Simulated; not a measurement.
# MgS (F-43m): S_i (4-fold void), q = +1

How does the lattice of MgS (F-43m) respond to S_i (4-fold void) at charge +1, and which states lie at the filling edge? The model is a cell of 54 host atoms with 1 S put in.

Main program and level: unnamed code; plane-wave PAW DFT, r2SCAN; relaxation and single points of a defect supercell at fixed charge in a uniform background.

## 1. The structure

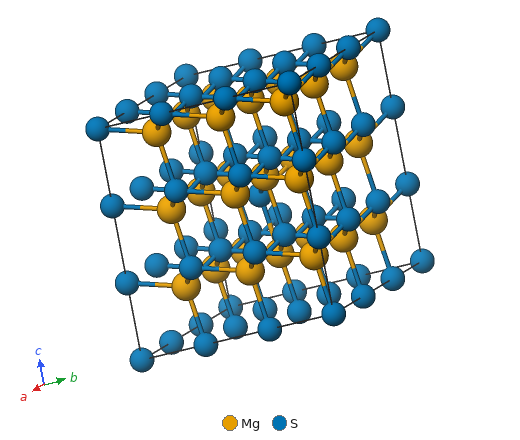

The cell as given, slightly off an axis (magnesium orange, sulfur blue). Bonds to atoms that aren't drawn are left out. Some periodic images of atoms are drawn too.

The cell holds 55 atoms: 27 Mg and 28 S. Cell: a = 12.014 Å, b = 12.014 Å, c = 12.014 Å, α = 60.0°, β = 60.0°, γ = 60.0°. It derives from MgS (space group F-43m). Nearest the centre at fractional (0.250, 0.250, 0.917): S55 at 0.00 Å, Mg25 at 2.45 Å, Mg7 at 2.45 Å, Mg19 at 2.45 Å, Mg29 at 2.45 Å, S8 at 2.83 Å, S20 at 2.83 Å, S2 at 2.83 Å. The cell carries charge +1.

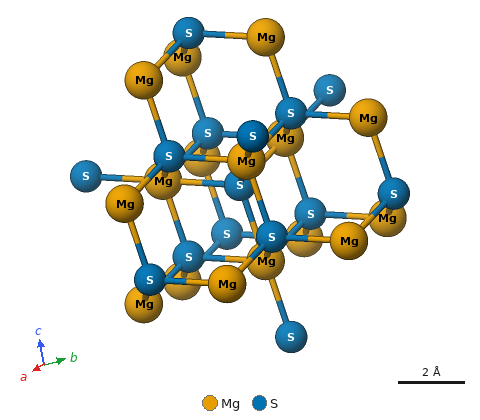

The atoms within 5 Å of the centre.

As a file:

```xyz
55
Lattice="0.0000 8.4952 8.4952 8.4952 0.0000 8.4952 8.4952 8.4952 0.0000" Properties=species:S:1:pos:R:3 pbc="T T T"
Mg    0.0000    0.0000    0.0000
S     1.4159    1.4159    1.4159
Mg    2.8317    2.8317    0.0000
S     4.2476    4.2476    1.4159
Mg    5.6634    5.6634    0.0000
S     7.0793    7.0793    1.4159
Mg    2.8317    0.0000    2.8317
S     4.2476    1.4159    4.2476
Mg    5.6634    2.8317    2.8317
S     7.0793    4.2476    4.2476
Mg    8.4952    5.6634    2.8317
S     9.9110    7.0793    4.2476
Mg    5.6634    0.0000    5.6634
S     7.0793    1.4159    7.0793
Mg    8.4952    2.8317    5.6634
S     9.9110    4.2476    7.0793
Mg   11.3269    5.6634    5.6634
S    12.7427    7.0793    7.0793
Mg    0.0000    2.8317    2.8317
S     1.4159    4.2476    4.2476
Mg    2.8317    5.6634    2.8317
S     4.2476    7.0793    4.2476
Mg    5.6634    8.4952    2.8317
S     7.0793    9.9110    4.2476
Mg    2.8317    2.8317    5.6634
S     4.2476    4.2476    7.0793
Mg    5.6634    5.6634    5.6634
S     7.0793    7.0793    7.0793
Mg    8.4952    8.4952    5.6634
S     9.9110    9.9110    7.0793
Mg    5.6634    2.8317    8.4952
S     7.0793    4.2476    9.9110
Mg    8.4952    5.6634    8.4952
S     9.9110    7.0793    9.9110
Mg   11.3269    8.4952    8.4952
S    12.7427    9.9110    9.9110
Mg    0.0000    5.6634    5.6634
S     1.4159    7.0793    7.0793
Mg    2.8317    8.4952    5.6634
S     4.2476    9.9110    7.0793
Mg    5.6634   11.3269    5.6634
S     7.0793   12.7427    7.0793
Mg    2.8317    5.6634    8.4952
S     4.2476    7.0793    9.9110
Mg    5.6634    8.4952    8.4952
S     7.0793    9.9110    9.9110
Mg    8.4952   11.3269    8.4952
S     9.9110   12.7427    9.9110
Mg    5.6634    5.6634   11.3269
S     7.0793    7.0793   12.7427
Mg    8.4952    8.4952   11.3269
S     9.9110    9.9110   12.7427
Mg   11.3269   11.3269   11.3269
S    12.7427   12.7427   12.7427
S     9.9110    9.9110    4.2476
```

Screening for the image-charge correction: ε∞ = 4.14, ε0 = 6.73, computed on the host (DFPT, PBEsol, on the r2SCAN cell), and a cell off the functional's own equilibrium shifts the ionic part.

The cell's shortest repeat is 12.0 Å.

The total moment is held at 1 μB.

## 2. Relaxing the atoms, r2SCAN

Random displacements of about 0.05 Å break the site symmetry at the start, so that the relaxation can reach a distorted minimum if there is one. Forces are taken at one point at (¼, ¼, ¼). The cell holds 1 electron fewer than the neutral one, with a uniform background that keeps it neutral on the whole. The electron count is odd, so at least one spin is unpaired; this run locks the moment at 1 μB.

Contents of qp1_M1.relax/input.yaml:

```yaml
crystal:
  lattice:
    - [0.0, 2.83172021, 2.83172021]
    - [2.83172021, 0.0, 2.83172021]
    - [2.83172021, 2.83172021, 0.0]
  atoms:
    - { symbol: Mg, position: [0.0, 0.0, 0.0] }
    - { symbol: S, position: [0.25, 0.25, 0.25] }
  supercell: [3, 3, 3]
  defects: [{ interstitial: { symbol: S, position: [0.25, 0.25, 0.916667] } }]
total_charge: 1
basis:
  ecutwfc: 500
  xc_grid: 2
hamiltonian:
  xc: r2scan
  pseudopotentials: { kind: paw, paw: { folder: soft_1 } }
kpoints:
  mp_grid: { grid: [1, 1, 1], shift: [0.25, 0.25, 0.25] }
magnetization:
  spin_polarized: true
  initial_magnetization: 1
  spin_locking: { lock_magnetization: hard }
scf:
  occupations: { method: fixed }
  max_iter: 80
output:
  forces: true
  charged_corrections: { epsilon: 4.14, static_epsilon: 6.73 }
relax:
  f_tol: 0.02
  max_steps: 80
  random_displacement: { amplitude: 0.05, seed: 6143 }
checkpoint:
  write: "../qp1_M1.relax.run"
  compress: false
  write_wavefunctions: true
  write_every: 100000
```

Command:

```console
dft run input.yaml --threads 4 --pin off --max-ram 15073MiB --backend cpu --events-out ev --progress --plain --runs-dir out
```

Numbers of over 12 decimals in the logs are rounded to 6 here.

What it wrote:

```text
[... repeated set-up lines and file paths are left out, and long positions are rounded to six places ...]
Warning: This run holds its total moment fixed (magnetization.spin_locking.lock_magnetization: hard) and mixes its density by anderson or broyden (scf.mixing.algorithm, typed or taken by auto). [...]
Engine: dft, aarch64-unknown-linux-gnu
Pseudopotentials: kind: paw
Pseudopotential: Mg, paw, valence charge 10, recommended cutoff 500 eV (meta_gga), soft_1/Mg.paw
Pseudopotential: S, paw, valence charge 6, recommended cutoff 500 eV (meta_gga), soft_1/S.paw
Functional definition: r2SCAN
  parameter k0 = 0.174
  parameter k1 = 0.065
  parameter a1 = 4.9479
  exchange = r2scan_x(k0 = k0, k1 = k1, a1 = a1)
  correlation = r2scan_c
Crystal: 55 atoms, lattice volume = 1226.153 Å³
Basis set: ecut = 500 eV, 30923 PW (Γ), exchange–correlation on 180×180×180 points (8 copies of the dense FFT grid, shifted against one another)
Bands: 274, of which v1, the nominal top of the filled ones, is band 219 counted from 1 (218 counted from 0)
Symmetry: 1 space group operations
k-points: 1
Non-local potential: Mg, projectors of the file, l = 0: 3, l = 1: 2, l = 2: 1
Non-local potential: S, projectors of the file, l = 0: 2, l = 1: 2, l = 2: 1
PAW form: soft (Blöchl's): semilocal exchange-correlation on the pseudo side does not see the compensation charge
PAW frozen core: Mg, regenerated for the run's functional (the file was generated under x = pbe(κ = 0.804, μ = 0.219515), c = pbe(β = 0.066725))
PAW frozen core: S, regenerated for the run's functional (the file was generated under x = pbe(κ = 0.804, μ = 0.219515), c = pbe(β = 0.066725))
PAW one-centre angular grid: Mg, 302 points (default); XC on 224 Gauss nodes
PAW one-centre angular grid: S, 302 points (default); XC on 160 Gauss nodes
Initial density: superposition of atomic densities (chi_scale 0.1, normalization cell, long waves kept (reshape's long-wave potential 0.17 eV rms))
Starting moments: Σ|m| = 1 μB on 55 of 55 sites
Initial wavefunctions: pseudopotential atomic-orbital guess
Functional: x = r2scan, c = r2scan; τ floored in thin density (d = 2e-4 eV/Å³)
SCF iter   1: F=—  HF=-77461.630871 eV  |F-HF|=—  |Δ(HF+E_count)|=         —  Δρ=2.41e-2 (↑2.16e-2 ↓2.41e-2)  dr2=2.53e1  dr2_τ=1.16e-1  dr2_m=1.24e-1  M=1.000 μB ∫|m|=1.040 μB  β_m=1.20  ethr=3.10e-3  ⟨swp⟩=5.0  Hψ=1585  notcnv=0  defer=106
preconditioner: auto → Resta (q_TF=auto, 2.297 Å⁻¹)  ε∞=3.2  [insulator: Δε(μ)=0.041 eV  Ē_g=10.718 eV  n_scr=258 (ndim 8)  ℏωp=15.8 eV  f_vac=0.000  ε∞_Penn≈3.2]
spin=Collinear: Resta preconditioning applied to the charge; magnetization (m = ρ↑ − ρ↓) channel mixes plain (no charge-response kernel on spin).
SCF iter   2: F=—  HF=-77460.853936 eV  |F-HF|=—  |Δ(HF+E_count)|=   7.77e-1  Δρ=1.58e-2 (↑1.58e-2 ↓1.57e-2)  dr2=1.14e1  dr2_τ=4.22e-2  dr2_m=5.42e-2  M=1.000 μB ∫|m|=1.822 μB  β_m=1.20  ethr=3.10e-3  ⟨swp⟩=3.0  Hψ=813  notcnv=0  defer=106  κ⁻¹=1.0e0(r=1)
SCF iter   3: F=—  HF=-77461.933680 eV  |F-HF|=—  |Δ(HF+E_count)|=    1.08e0  Δρ=7.80e-3 (↑7.39e-3 ↓7.80e-3)  dr2=2.97e0  dr2_τ=1.83e-2  dr2_m=4.90e-3  M=1.000 μB ∫|m|=2.810 μB  β_m=1.20  ethr=2.61e-3  ⟨swp⟩=3.0  Hψ=746  notcnv=0  defer=107  κ⁻¹=2.6e-1(r=2)
SCF iter   4: F=—  HF=-77462.612902 eV  |F-HF|=—  |Δ(HF+E_count)|=   6.79e-1  Δρ=3.64e-3 (↑3.64e-3 ↓3.58e-3)  dr2=6.82e-1  dr2_τ=3.90e-3  dr2_m=1.12e-2  M=1.000 μB ∫|m|=2.978 μB  β_m=1.20  ethr=6.79e-4  ⟨swp⟩=3.0  Hψ=811  notcnv=0  defer=107  κ⁻¹=3.4e-2(r=3)
SCF iter   5: F=—  HF=-77462.822181 eV  |F-HF|=—  |Δ(HF+E_count)|=   2.09e-1  Δρ=1.60e-3 (↑1.60e-3 ↓1.44e-3)  dr2=1.02e-1  dr2_τ=6.72e-4  dr2_m=3.35e-3  M=1.000 μB ∫|m|=2.786 μB  β_m=1.20  ethr=1.56e-4  ⟨swp⟩=3.0  Hψ=676  notcnv=0  defer=107  κ⁻¹=7.1e-3(r=4)
SCF iter   6: F=—  HF=-77462.853494 eV  |F-HF|=—  |Δ(HF+E_count)|=   3.13e-2  Δρ=8.43e-4 (↑7.94e-4 ↓8.43e-4)  dr2=2.77e-2  dr2_τ=1.48e-4  dr2_m=4.18e-4  M=1.000 μB ∫|m|=2.798 μB  β_m=1.20  ethr=2.34e-5  ⟨swp⟩=3.0  Hψ=812  notcnv=0  defer=107  κ⁻¹=2.0e-3(r=5)
SCF iter   7: F=—  HF=-77462.859244 eV  |F-HF|=—  |Δ(HF+E_count)|=   5.75e-3  Δρ=4.66e-4 (↑4.66e-4 ↓4.44e-4)  dr2=7.89e-3  dr2_τ=5.37e-5  dr2_m=1.46e-4  M=1.000 μB ∫|m|=2.825 μB  β_m=1.20  ethr=6.33e-6  ⟨swp⟩=3.0  Hψ=676  notcnv=0  defer=107  κ⁻¹=5.1e-4(r=6)
SCF iter   8: F=—  HF=-77462.863924 eV  |F-HF|=—  |Δ(HF+E_count)|=   4.68e-3  Δρ=2.10e-4 (↑1.82e-4 ↓2.10e-4)  dr2=1.61e-3  dr2_τ=1.39e-5  dr2_m=5.98e-5  M=1.000 μB ∫|m|=2.821 μB  β_m=1.20  ethr=1.81e-6  ⟨swp⟩=2.5  Hψ=675  notcnv=0  defer=107  κ⁻¹=1.1e-4(r=7)
SCF iter   9: F=—  HF=-77462.864830 eV  |F-HF|=—  |Δ(HF+E_count)|=   9.05e-4  Δρ=1.26e-4 (↑1.26e-4 ↓1.25e-4)  dr2=5.71e-4  dr2_τ=5.50e-6  dr2_m=5.89e-6  M=1.000 μB ∫|m|=2.814 μB  β_m=1.20  ethr=3.69e-7  ⟨swp⟩=2.0  Hψ=672  notcnv=0  defer=107  κ⁻¹=2.5e-5(r=8)
SCF iter  10: F=—  HF=-77462.865340 eV  |F-HF|=—  |Δ(HF+E_count)|=   5.10e-4  Δρ=5.11e-5 (↑5.11e-5 ↓4.58e-5)  dr2=9.53e-5  dr2_τ=9.21e-7  dr2_m=3.41e-6  M=1.000 μB ∫|m|=2.815 μB  β_m=1.20  ethr=1.31e-7  ⟨swp⟩=2.0  Hψ=776  notcnv=0  defer=107  κ⁻¹=7.6e-6(r=8)
SCF iter  11: F=—  HF=-77462.865379 eV  |F-HF|=—  |Δ(HF+E_count)|=   3.93e-5  Δρ=2.37e-5 (↑2.30e-5 ↓2.37e-5)  dr2=2.43e-5  dr2_τ=1.56e-7  dr2_m=5.23e-7  M=1.000 μB ∫|m|=2.816 μB  β_m=1.20  ethr=2.18e-8  ⟨swp⟩=2.0  Hψ=669  notcnv=0  defer=107  κ⁻¹=6.8e-6(r=8)
SCF iter  12: F=—  HF=-77462.865389 eV  |F-HF|=—  |Δ(HF+E_count)|=   9.53e-6  Δρ=1.21e-5 (↑1.10e-5 ↓1.21e-5)  dr2=5.01e-6  dr2_τ=4.78e-8  dr2_m=2.49e-7  M=1.000 μB ∫|m|=2.815 μB  β_m=1.20  ethr=2.29e-9  ⟨swp⟩=4.0  Hψ=1574  notcnv=0  κ⁻¹=8.7e-6(r=8)
SCF iter  13: F=-77462.865392 eV  HF=-77462.865391 eV  |F-HF|=8.15e-7  |Δ(HF+E_count)|=   2.16e-6  Δρ=7.80e-6 (↑6.80e-6 ↓7.80e-6)  dr2=2.22e-6  dr2_τ=1.49e-8  dr2_m=6.89e-8  M=1.000 μB ∫|m|=2.815 μB  ethr=1.15e-9  ⟨swp⟩=4.0  Hψ=1435  notcnv=0
SCF 1 converged in 13 iterations: F = -77462.865392 eV  dr2 = 2.22e-6
  greatest PAW one-centre occupation: 1.000 electrons in one spin orbital (limit 2), on the Mg atom at site 18 (counted from 0), in its partial waves of l = 0
relax step   1: F+E_penalty+E_count = -77462.86539180 eV  Δ(F+E_penalty+E_count) = +0.000e0 eV  max|allowed force component| = 1.297e0 eV/Å  Δτ_max = 0.0000 Å  (13 SCF iters, dr2 threshold 1.00e-5 eV, accepted)
[... the SCF cycles and remarks between the steps are left out from here to the last step ...]
relax step   2: F+E_penalty+E_count = -77463.73707010 eV  Δ(F+E_penalty+E_count) = -8.717e-1 eV  max|allowed force component| = 4.919e-1 eV/Å  Δτ_max = 0.1033 Å  (8 SCF iters, dr2 threshold 1.00e-4 eV, accepted)
[...]
SCF iter   4: F=—  HF=-77463.849323 eV  |F-HF|=—  |Δ(HF+E_count)|=   1.91e-4  Δρ=7.91e-5 (↑7.72e-5 ↓7.91e-5)  dr2=2.12e-4  dr2_τ=2.22e-6  dr2_m=1.03e-6  M=1.000 μB ∫|m|=2.778 μB  β_m=1.20  ethr=1.39e-7  ⟨swp⟩=2.0  Hψ=885  notcnv=0  defer=101  κ⁻¹=1.0e-2(r=3)
SCF iter   5: F=—  HF=-77463.849395 eV  |F-HF|=—  |Δ(HF+E_count)|=   7.22e-5  Δρ=2.55e-5 (↑2.55e-5 ↓2.52e-5)  dr2=2.30e-5  dr2_τ=3.85e-7  dr2_m=1.98e-6  M=1.000 μB ∫|m|=2.778 μB  β_m=1.20  ethr=4.84e-8  ⟨swp⟩=2.5  Hψ=967  notcnv=0  defer=100  κ⁻¹=2.6e-3(r=4)
SCF iter   6: F=—  HF=-77463.849968 eV  |F-HF|=—  |Δ(HF+E_count)|=   5.73e-4  Δρ=1.27e-5 (↑1.20e-5 ↓1.27e-5)  dr2=9.44e-6  dr2_τ=6.79e-8  dr2_m=2.32e-7  M=1.000 μB ∫|m|=2.779 μB  β_m=1.20  ethr=5.27e-9  ⟨swp⟩=2.0  Hψ=885  notcnv=0  defer=100  κ⁻¹=8.3e-4(r=5)
SCF iter   7: F=—  HF=-77463.849970 eV  |F-HF|=—  |Δ(HF+E_count)|=   1.73e-6  Δρ=7.95e-6 (↑7.95e-6 ↓7.68e-6)  dr2=3.06e-6  dr2_τ=1.81e-8  dr2_m=2.88e-8  M=1.000 μB ∫|m|=2.778 μB  β_m=1.20  ethr=2.16e-9  ⟨swp⟩=2.5  Hψ=670  notcnv=0  defer=100  κ⁻¹=2.5e-4(r=6)
SCF iter   8: F=—  HF=-77463.849970 eV  |F-HF|=—  |Δ(HF+E_count)|=   8.59e-7  Δρ=3.84e-6 (↑3.48e-6 ↓3.84e-6)  dr2=6.73e-7  dr2_τ=6.03e-9  dr2_m=2.66e-8  M=1.000 μB ∫|m|=2.778 μB  β_m=1.20  ethr=7.00e-10  ⟨swp⟩=2.0  Hψ=669  notcnv=0  defer=100  κ⁻¹=4.2e-5(r=7)
SCF iter   9: F=—  HF=-77463.849971 eV  |F-HF|=—  |Δ(HF+E_count)|=   2.14e-7  Δρ=1.59e-6 (↑1.59e-6 ↓1.56e-6)  dr2=1.18e-7  dr2_τ=8.34e-10  dr2_m=2.24e-9  M=1.000 μB ∫|m|=2.778 μB  β_m=1.20  ethr=1.54e-10  ⟨swp⟩=3.0  Hψ=851  notcnv=0  defer=100  κ⁻¹=1.3e-5(r=8)
SCF iter  10: F=-77463.849971 eV  HF=-77463.849971 eV  |F-HF|=1.18e-8  |Δ(HF+E_count)|=   6.67e-8  Δρ=8.80e-7 (↑8.80e-7 ↓7.71e-7)  dr2=2.98e-8  dr2_τ=1.59e-10  dr2_m=7.78e-10  M=1.000 μB ∫|m|=2.778 μB  ethr=2.29e-11  ⟨swp⟩=4.0  Hψ=1624  notcnv=0
SCF 6 converged in 10 iterations: F = -77463.849971 eV  dr2 = 2.98e-8
relax step   6: F+E_penalty+E_count = -77463.84997065 eV  Δ(F+E_penalty+E_count) = -2.439e-3 eV  max|allowed force component| = 5.735e-3 eV/Å  Δτ_max = 0.0167 Å  (10 SCF iters, accepted)
NSCF: frozen V_eff on 1 k-points
the band table was solved once a step of the walk had ended and its energy, with any forces and stress, was formed, with the checks that follow a solve (2660 applications of the Hamiltonian). They found nothing against the state; [...]
iter 1 solved again at ethr=6.83e-12 eV; its pass at ethr=3.10e-3 eV (dr2=2.98e-8 eV) is discarded
SCF iter   1: F=—  HF=-77463.849971 eV  |F-HF|=—  |Δ(HF+E_count)|=         —  Δρ=8.80e-7 (↑8.80e-7 ↓7.71e-7)  dr2=2.98e-8  dr2_τ=1.59e-10  dr2_m=7.78e-10  M=1.000 μB ∫|m|=2.778 μB  β_m=1.20  ethr=6.83e-12  ⟨swp⟩=1.0  Hψ=1528  notcnv=0
SCF iter   2: F=-77463.849971 eV  HF=-77463.849971 eV  |F-HF|=8.13e-9  |Δ(HF+E_count)|=   8.22e-9  Δρ=5.97e-7 (↑5.89e-7 ↓5.97e-7)  dr2=1.66e-8  dr2_τ=7.51e-11  dr2_m=6.70e-11  M=1.000 μB ∫|m|=2.778 μB  ethr=6.81e-12  ⟨swp⟩=3.5  Hψ=1215  notcnv=0
SCF 7 converged in 2 iterations: F = -77463.849971 eV  dr2 = 1.66e-8
NSCF: frozen V_eff on 1 k-points
the band table was solved once a step of the walk had ended and its energy, with any forces and stress, was formed, with the checks that follow a solve (1824 applications of the Hamiltonian). They found nothing against the state; [...]
SCF converged after 2 iterations
Stability not checked: this state was not tested for a lower state beside it, because the mixer in use, unlike msr1, does not test its closes by its own steps (another_mixer; see scf.mixing.algorithm and scf.lower_state_search)
Magnetization: 1.0000 μB (219.0000 up, 218.0000 down)
Absolute magnetization: 2.7660 μB (∫|ρ↑−ρ↓|, with the PAW one-centre terms)
Spin contamination: 0.9555 ħ² per cell (⟨S²⟩ above its minimum at these occupations)
Per-site moments (μB) at R_I (Å): [(-0.00287695, 1.005341), (-0.169127, 1.013407), (-0.00223868, 1.003585), [... 52 left out ...]
Free energy (F): -77463.849971 eV
Harris-Foulkes:  -77463.849971 eV  (|F-HF|=8.13e-9)
Internal energy: -77463.849971 eV  (E = F + TS)
E sigma→0 (E₀):  -77463.849971 eV
Fermi energy:    3.615716 (↑ 3.606953, ↓ 3.615716) eV
--- Per-component energies (eV) ---
  E_band       = -10415.671725
  E_kinetic    = 4874.736739
  E_local      = -53534.006692  (includes V_loc(G=0)·N_el)
  E_nonlocal   = 6224.928204
  E_hartree    = 18606.176219
  E_xc         = -3048.932819
  E_vxc        = -3495.799752  (∫ρ·V_xc dr)
  E_paw        = -25510.024824  (= ΣΔE_a)
  E_vpaw       = -1879.899488  (= ΣTr[D̂ρ^β])
  E_aug_tail   = -0.000548  (compensation charges beyond the density's cutoff)
  E_vtau       = 182.017328  (kinetic-family band-sum trace: ∫τ·v_τ [+ j·A + Jᵃ·Aᵃ] dr)
  E_ewald      = -25072.945164
  E_core_change = -3.781086  (= ΣΔE_core)
  E_smearing   = -0.000000  (= −TS)
  E_closure    = 0.000000  (closes the sum)
  E_deformation_potential = 10.633752  (in the stress; not in F)
  Σ components = -77463.849971   (vs F -77463.849971, Δ=0.00e0)
--- Forces (eV/Å), atoms counted from 1 ---
  atom   1  Mg     0.00230646     0.00048868     0.00239461
  atom   2  S      0.00250294    -0.00190256    -0.00141231
  [... 4 atoms left out ...]
  atom   7  Mg    -0.00554277    -0.00056681    -0.00533699
  atom   8  S     -0.00235712     0.00338152     0.00134096
  [... 3 atoms left out ...]
  atom  12  S     -0.00020807    -0.00193292     0.00069245
  [... 6 atoms left out ...]
  atom  19  Mg     0.00135832    -0.00514961     0.00246055
  atom  20  S      0.00198777     0.00076803     0.00219251
  [... 4 atoms left out ...]
  atom  25  Mg     0.00284992     0.00554509     0.00544629
  [... 3 atoms left out ...]
  atom  29  Mg    -0.00033304     0.00310919    -0.00185117
  atom  30  S     -0.00072327     0.00029414    -0.00075471
  [... 24 atoms left out ...]
  atom  55  S      0.00429812    -0.00072180     0.00249181
  max |Σ_I F_I| component: 3.41e-2 eV/Å
--- Charged-cell corrections in eV (Makov–Payne, q = +1.000 e, ε = 6.730) ---
  F (periodic)     = -77463.849971  (uncorrected; the corrections below are reported, never added to it)
  E_corr1          = +0.288690  (monopole, q²α_M/2εL)
  F Makov-Payne    = -77463.561281  (F + E_corr1; no measured alignment; for a localised charge, not one spread in a band: unchecked)
  no potential alignment in this run, which stands beside a crystal: run the host's input off dft write-host-input, and read the two finished runs by dft place-levels (neither reads a slab, a wire or a sheet, whose cell leaves a vacuum)
--- Band table (eV) ---
  k-point 0 ↑: bands = ["-73.8526", "-73.7865", "-73.7691", "-73.7644", [... 266 left out ...] "11.2813", "11.2917", "11.2933", "11.3740"]
  k-point 0 ↓: bands = ["-73.8528", "-73.7868", "-73.7693", "-73.7645", [... 266 left out ...] "11.2966", "11.3004", "11.3054", "11.4008"]
--- Relaxed structure (6 steps of the walk, 5 accepted, 0 SCFs on fresh bases) ---
  F+E_penalty+E_count = -77463.84997065 eV   max|allowed force component| = 5.735e-3 eV/Å
  atoms:
    - { symbol: Mg, position: [-0.001114, -0.002207, -0.002233] }
    - { symbol: S, position: [0.079450, 0.077676, 0.088695] }
    [... 4 atoms left out ...]
    - { symbol: Mg, position: [-0.007229, 0.335656, 7.805841726077345e-5] }
    - { symbol: S, position: [0.078676, 0.420986, 0.088630] }
    [... 3 atoms left out ...]
    - { symbol: S, position: [0.080376, 0.421431, 0.743716] }
    [... 6 atoms left out ...]
    - { symbol: Mg, position: [0.337142, -0.010470, 0.000900] }
    - { symbol: S, position: [0.422033, 0.077001, 0.089060] }
    [... 4 atoms left out ...]
    - { symbol: Mg, position: [0.339070, 0.338493, 0.002905] }
    [... 3 atoms left out ...]
    - { symbol: Mg, position: [0.336168, 0.335647, 0.656222] }
    - { symbol: S, position: [0.422585, 0.421777, 0.742597] }
    [... 24 atoms left out ...]
    - { symbol: S, position: [0.254263, 0.249935, 0.922599] }
```

Wall time 8.4 min (4 threads of Arm Neoverse V1, shared host); peak memory 5 GiB.

[end of part 1 of 2]

[Logs are printed without paths, hosts, clocks, repeated set-up lines and the standing remarks that a program may print on its own settings, such as how far it seeks lower states.]

[Hosts, paths, dates, database ids (printed as entryN), source tags and the programs' standing remarks are cut or masked in the printed files.]

[A defect's name tells the site on which it was built; relaxed atoms can leave that site.]

[For some hosts the program warned that the k-mesh of the response run may be too coarse for force constants and the static dielectric constant; such warnings are not shown here.]
